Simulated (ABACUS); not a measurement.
**Band-structure run, with input and output: C**

C (2 atoms in the cell), computed with Kohn-Sham DFT of a periodic cell, HCTH407, SG15 ONCV 1.2 PBE, no spin polarisation (ABACUS 3.10.1).

The structure derives from an entry of the Crystallography Open Database. It belongs to a series of runs on one base structure; here: bands on the converged density.

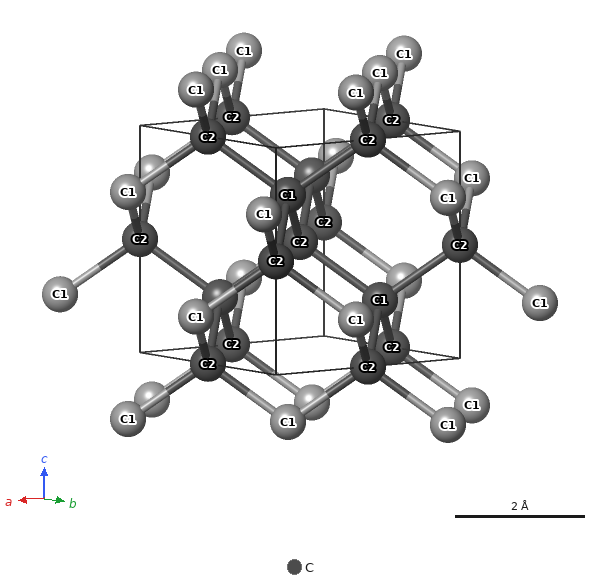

*The structure (ball-and-stick view of the cell 4 times as large as that of the calculation, set on its symmetry axes, seen at an oblique angle; neighbours outside the cell are drawn fainter; atoms are numbered from 1 in the order of the input).*

Near neighbours in the crystal (not all of them lie inside the picture): C has 4 C at 1.54 Å.

## The input
```
INPUT_PARAMETERS
suffix              C
calculation         nscf
basis_type          pw
pseudo_dir          ./
symmetry            -1
dft_functional      GGA_XC_HCTH_407
ecutwfc             82.0
pseudo_rcut         10
nspin               1
nbands              14
ks_solver           dav
smearing_method     fd
smearing_sigma      0.00367493
scf_thr             1e-08
scf_nmax            100
mixing_type         broyden
mixing_beta         0.7
init_chg            file
pw_diag_thr         1e-07
out_band            1
kpar                4
```

## File STRU
```
ATOMIC_SPECIES
C 12.0110 C_ONCV_PBE-1.2.upf

LATTICE_CONSTANT
4.7660140852

LATTICE_VECTORS
0.0000000000 0.7071067812 0.7071067812
0.7071067812 0.0000000000 0.7071067812
0.7071067812 0.7071067812 0.0000000000

ATOMIC_POSITIONS
Cartesian

C
0.0
2
1.0606601718 1.0606601718 1.0606601718 1 1 1
0.7071067812 0.7071067812 0.7071067812 1 1 1
```

## File KPT
```
K_POINTS
12
Line
0.00000000 0.00000000 0.00000000 10 // G
0.50000000 0.00000000 0.50000000 10 // X
0.50000000 0.25000000 0.75000000 10 // W
0.37500000 0.37500000 0.75000000 10 // K
0.00000000 0.00000000 0.00000000 10 // G
0.50000000 0.50000000 0.50000000 10 // L
0.62500000 0.25000000 0.62500000 10 // U
0.50000000 0.25000000 0.75000000 10 // W
0.50000000 0.50000000 0.50000000 10 // L
0.37500000 0.37500000 0.75000000 1 // K
0.62500000 0.25000000 0.62500000 10 // U
0.50000000 0.00000000 0.50000000 1 // X
```

Machine: 4 threads of Intel Xeon (Emerald Rapids), 16 GiB of memory available, shared host.

Launched with:
```bash
OMP_NUM_THREADS=1 mpirun -np 4 abacus > log
```

## Output
```
ABACUS v3.10.1

               Atomic-orbital Based Ab-initio Computation at UStc

 ------------------------------------------------------------------------------------

 READING GENERAL INFORMATION
                           global_out_dir = OUT.C/
                           global_in_card = INPUT
                               pseudo_dir = ./
                              orbital_dir =
                                    DSIZE = 4
                                    GSIZE = 1

 READING UNITCELL INFORMATION
                                    ntype = 1
                  lattice constant (Bohr) = 4.76601
              lattice constant (Angstrom) = 2.52207

 READING ATOM TYPE 1
                               atom label = C
                      L=0, number of zeta = 1
                      L=1, number of zeta = 1
                      L=2, number of zeta = 1
             number of atom for this type = 2

                        TOTAL ATOM NUMBER = 2
CARTESIAN COORDINATES ( UNIT =       4.766014085200 Bohr ).
    atom                   x                   y                   z     mag                  vx                  vy                  vz
tauc_C1            1.0606601718        1.0606601718        1.0606601718  0.0000        0.0000000000        0.0000000000        0.0000000000
tauc_C2            0.7071067812        0.7071067812        0.7071067812  0.0000        0.0000000000        0.0000000000        0.0000000000

                          Volume (Bohr^3) = 76.551
                             Volume (A^3) = 11.3437

 Lattice vectors: (Cartesian coordinate: in unit of a_0)
                   +0           +0.707107           +0.707107
            +0.707107                  +0           +0.707107
            +0.707107           +0.707107                  +0
 Reciprocal vectors: (Cartesian coordinate: in unit of 2 pi/a_0)
            -0.707107           +0.707107           +0.707107
            +0.707107           -0.707107           +0.707107
            +0.707107           +0.707107           -0.707107
 The esolver type has been set to : ksdft_pw

                PAO radial cut off (Bohr) = 10

 Read in pseudopotential file is C_ONCV_PBE-1.2.upf
                     pseudopotential type = NC
          exchange-correlation functional = PBE
                 nonlocal core correction = 0
                        valence electrons = 4
                                     lmax = 1
                           number of zeta = 0
                     number of projectors = 4
                           L of projector = 0
                           L of projector = 0
                           L of projector = 1
                           L of projector = 1
 XC functional updated to : GGA_XC_HCTH_407
          exchange-correlation functional = GGA_XC_HCTH_407
     initial pseudo atomic orbital number = 0

 SETUP THE ELECTRONS NUMBER
             electron number of element C = 4
       total electron number of element C = 8
            AUTOSET number of electrons:  = 8
                           occupied bands = 4
                                   NBANDS = 14
                                   NLOCAL = 18

 SETUP THE PLANE WAVE BASIS
 energy cutoff for charge/potential (unit:Ry) = 328
            fft grid for charge/potential = [ 27, 27, 27 ]
                        fft grid division = [ 1, 1, 1 ]
        big fft grid for charge/potential = [ 27, 27, 27 ]
                                     nbxx = 19683
                                     nrxx = 19683

 SETUP PLANE WAVES FOR CHARGE/POTENTIAL
                    number of plane waves = 7727
                         number of sticks = 511

 PARALLEL PW FOR CHARGE/POTENTIAL
     PROC   COLUMNS(POT)             PW
        1            511           7727
 --------------- sum -------------------
        1            511           7727
                            number of |g| = 128
                                  max |g| = 188
                                  min |g| = 0

----------- Double Check Mixing Parameters Begin ------------
mixing_type: broyden
mixing_beta: 0.7
mixing_gg0: 1
mixing_gg0_min: 0.1
mixing_ndim: 8
----------- Double Check Mixing Parameters End ------------

 SETUP K-POINTS
                                    nspin = 1
                                   nkstot = 102
K-POINTS DIRECT COORDINATES
 KPOINTS    DIRECT_X    DIRECT_Y    DIRECT_Z  WEIGHT
       1  0.00000000  0.00000000  0.00000000  1.0000
       2  0.05000000  0.00000000  0.05000000  1.0000
       3  0.10000000  0.00000000  0.10000000  1.0000
       4  0.15000000  0.00000000  0.15000000  1.0000
       5  0.20000000  0.00000000  0.20000000  1.0000
       6  0.25000000  0.00000000  0.25000000  1.0000
       7  0.30000000  0.00000000  0.30000000  1.0000
       8  0.35000000  0.00000000  0.35000000  1.0000
       9  0.40000000  0.00000000  0.40000000  1.0000
      10  0.45000000  0.00000000  0.45000000  1.0000
      11  0.50000000  0.00000000  0.50000000  1.0000
      12  0.50000000  0.02500000  0.52500000  1.0000
      13  0.50000000  0.05000000  0.55000000  1.0000
      14  0.50000000  0.07500000  0.57500000  1.0000
      15  0.50000000  0.10000000  0.60000000  1.0000
      16  0.50000000  0.12500000  0.62500000  1.0000
      17  0.50000000  0.15000000  0.65000000  1.0000
      18  0.50000000  0.17500000  0.67500000  1.0000
      19  0.50000000  0.20000000  0.70000000  1.0000
      20  0.50000000  0.22500000  0.72500000  1.0000
      21  0.50000000  0.25000000  0.75000000  1.0000
      22  0.48750000  0.26250000  0.75000000  1.0000
      23  0.47500000  0.27500000  0.75000000  1.0000
      24  0.46250000  0.28750000  0.75000000  1.0000
      25  0.45000000  0.30000000  0.75000000  1.0000
      26  0.43750000  0.31250000  0.75000000  1.0000
      27  0.42500000  0.32500000  0.75000000  1.0000
      28  0.41250000  0.33750000  0.75000000  1.0000
      29  0.40000000  0.35000000  0.75000000  1.0000
      30  0.38750000  0.36250000  0.75000000  1.0000
[... 72 further k points ...]

           k-point number in this process = 26
       minimum distributed K point number = 25

[... K-POINTS CARTESIAN COORDINATES: 26 rows ...]

[... K-POINTS DIRECT COORDINATES: 26 rows ...]

 SETUP PLANE WAVES FOR WAVE FUNCTIONS
     energy cutoff for wavefunc (unit:Ry) = 82
              fft grid for wave functions = [ 27, 27, 27 ]
                    number of plane waves = 1363
                         number of sticks = 163

 PARALLEL PW FOR WAVE FUNCTIONS
     PROC   COLUMNS(POT)             PW
        1            163           1363
 --------------- sum -------------------
        1            163           1363

 SETUP NONLOCAL PSEUDOPOTENTIALS IN PLANE WAVE BASIS
 C non-local projectors:
 projector 1 L=0
 projector 2 L=0
 projector 3 L=1
 projector 4 L=1
      TOTAL NUMBER OF NONLOCAL PROJECTORS = 16

 Init Non-Local PseudoPotential table :
 Init Non-Local-Pseudopotential done.

                                     npwx = 982

 -------------------------------------------
 NONSELF-CONSISTENT
 -------------------------------------------
                                 init_chg = file
 try to read charge from file
 Read in the charge density: OUT.C//C-CHARGE-DENSITY.restart

 PW ALGORITHM --------------- ION=   1  ELEC=   1--------------------------------
 k(1/102) Iter steps (avg)=10 threshold=1e-07
 k(2/102) Iter steps (avg)=10 threshold=1e-07
 k(3/102) Iter steps (avg)=11 threshold=1e-07
 k(4/102) Iter steps (avg)=10 threshold=1e-07
 k(5/102) Iter steps (avg)=12 threshold=1e-07
 k(6/102) Iter steps (avg)=12 threshold=1e-07
 k(7/102) Iter steps (avg)=15 threshold=1e-07
 k(8/102) Iter steps (avg)=16 threshold=1e-07
 k(9/102) Iter steps (avg)=24 threshold=1e-07
 k(10/102) Iter steps (avg)=14 threshold=1e-07
 k(11/102) Iter steps (avg)=13 threshold=1e-07
 k(12/102) Iter steps (avg)=12 threshold=1e-07
 k(13/102) Iter steps (avg)=14 threshold=1e-07
 k(14/102) Iter steps (avg)=14 threshold=1e-07
 k(15/102) Iter steps (avg)=15 threshold=1e-07
 k(16/102) Iter steps (avg)=16 threshold=1e-07
 k(17/102) Iter steps (avg)=17 threshold=1e-07
 k(18/102) Iter steps (avg)=18 threshold=1e-07
 k(19/102) Iter steps (avg)=25 threshold=1e-07
 k(20/102) Iter steps (avg)=18 threshold=1e-07
 k(21/102) Iter steps (avg)=19 threshold=1e-07
 k(22/102) Iter steps (avg)=21 threshold=1e-07
 k(23/102) Iter steps (avg)=23 threshold=1e-07
 k(24/102) Iter steps (avg)=23 threshold=1e-07
 k(25/102) Iter steps (avg)=20 threshold=1e-07
 k(26/102) Iter steps (avg)=15 threshold=1e-07
[... levels at 26 k points of this process ...]

 Density error is 0.00000000000
                          Error Threshold = 1.00000000000e-07
----------------------------------------------------------
     Energy           Rydberg                 eV
----------------------------------------------------------
 E_KohnSham     -23.0067138852       -313.0224010951
 E_KS(sigma->0) -23.0067138852       -313.0224010951
 E_Harris       -23.0067138852       -313.0224010951
 E_band         2.2765062084         30.9734559672
 E_one_elec     7.9017400685         107.5086890472
 E_Hartree      1.9794756046         26.9321472752
 E_xc           -7.3132410560        -99.5017492087
 E_Ewald        -25.5746885025       -347.9614882087
 E_entropy(-TS) -0.0000000000        -0.0000000000
 E_descf        0.0000000000         0.0000000000
 E_exx          0.0000000000         0.0000000000
 E_Fermi        1.1901889589         16.1933515382
----------------------------------------------------------

 charge density convergence is achieved
 final etot is -313.02240110 eV
 EFERMI = 16.193351538 eV

 STATE ENERGY(eV) AND OCCUPATIONS    NSPIN == 1
 1/26 kpoint (Cartesian) = 0.0000 0.0000 0.0000 (941 pws)
       1       -8.49321      0.0196078
       2        12.8842      0.0196078
       3        12.8842      0.0196078
       4        12.8842      0.0196078
       5        18.4484    5.07141e-22
       6        18.4484    5.07140e-22
       7        18.4484    5.07140e-22
       8        26.2823        0.00000
       9        33.0290        0.00000
      10        39.5382        0.00000
      11        39.5382        0.00000
      12        40.9813        0.00000
      13        40.9813        0.00000
      14        40.9813        0.00000

 2/26 kpoint (Cartesian) = 0.0000 0.070711 0.0000 (941 pws)
       1       -8.40152      0.0196078
       2        12.5153      0.0196078
       3        12.5153      0.0196078
       4        12.6558      0.0196078
       5        18.3855    1.78681e-21
       6        18.8977    6.35113e-26
       7        18.8977    6.35113e-26
       8        26.3522        0.00000
       9        33.1809        0.00000
      10        37.3396        0.00000
      11        39.6551        0.00000
      12        41.1972        0.00000
      13        41.1972        0.00000
      14        42.9781        0.00000

 3/26 kpoint (Cartesian) = 0.0000 0.14142 0.0000 (937 pws)
       1       -8.12691      0.0196078
       2        11.6593      0.0196078
       3        11.6593      0.0196078
       4        12.0067      0.0196078
       5        18.2121    5.73099e-20
       6        19.9921    1.98117e-35
       7        19.9921    1.98117e-35
       8        26.4144        0.00000
       9        33.6111        0.00000
      10        34.9229        0.00000
      11        40.0058        0.00000
      12        41.8420        0.00000
      13        41.8420        0.00000
      14        44.8345        0.00000

 4/26 kpoint (Cartesian) = 0.0000 0.21213 0.0000 (950 pws)
       1       -7.67083      0.0196078
       2        10.6527      0.0196078
       3        10.6527      0.0196078
       4        11.0189      0.0196078
       5        17.9680    7.55287e-18
       6        21.3879    1.48838e-47
       7        21.3879    1.48838e-47
       8        26.0546    4.34881e-88
       9        33.3538        0.00000
      10        34.2483        0.00000
      11        40.5901        0.00000
      12        42.9038        0.00000
      13        42.9038        0.00000
      14        46.2057        0.00000

 5/26 kpoint (Cartesian) = 0.0000 0.28284 0.0000 (966 pws)
       1       -7.03580      0.0196078
       2        9.66462      0.0196078
       3        9.66462      0.0196078
       4        9.77674      0.0196078
       5        17.7034    1.49953e-15
       6        22.9047    9.97200e-61
       7        22.9047    9.97199e-61
       8        24.9708    1.12914e-78
       9        32.9236        0.00000
      10        34.9912        0.00000
      11        41.4082        0.00000
      12        44.3509        0.00000
      13        44.3509        0.00000
      14        47.5731        0.00000

 6/26 kpoint (Cartesian) = 0.0000 0.35355 0.0000 (982 pws)
       1       -6.22580      0.0196078
       2        8.34724      0.0196078
       3        8.77070      0.0196078
       4        8.77070      0.0196078
       5        17.4669    1.69967e-13
       6        23.4557    1.63111e-65
       7        24.4488    3.86298e-74
       8        24.4488    3.86298e-74
       9        33.2814        0.00000
      10        35.7237        0.00000
      11        42.4597        0.00000
      12        46.0898        0.00000
      13        46.0898        0.00000
      14        49.1905        0.00000

[... levels at 20 further k points ...]

 --------------------------------------------
 !FINAL_ETOT_IS -313.0224010950964 eV
 --------------------------------------------

 Output bands in file: OUT.C/BANDS_1.dat
```

## Standard output
```
ABACUS v3.10.1

               Atomic-orbital Based Ab-initio Computation at UStc

 dft_functional readin is: GGA_XC_HCTH_407
 dft_functional in pseudopot file is: PBE
 Please make sure this is what you need
 UNIFORM GRID DIM        : 27 * 27 * 27
 UNIFORM GRID DIM(BIG)   : 27 * 27 * 27
func,idGGA_XC_HCTH_407 164
 ---------------------------------------------------------
 ---------------------------------------------------------
 SPIN    KPOINTS         PROCESSORS  THREADS
 1       102             4           4
 ---------------------------------------------------------
 Use plane wave basis
 ---------------------------------------------------------
 ELEMENT NATOM       XC
 C       2
 ---------------------------------------------------------
 Initial plane wave basis and FFT box
 ---------------------------------------------------------
 -------------------------------------------
 NONSELF-CONSISTENT :
 -------------------------------------------
 START CHARGE      : file
 ITER       ETOT/eV          EDIFF/eV         DRHO     TIME/s
 DA1     -3.13022401e+02   0.00000000e+00   0.0000e+00   1.56
```

## Results in brief

- outcome: converged
- space group (tolerance 0.01 Å): Fd-3m (227)
- electrons treated: 8
- Fermi energy of the self-consistent step: 15.876 eV
- gap on the band path: 4.35 eV
- wall time: 1.8 s (CPU time 6.9 s)
- peak memory: 0.36 GiB
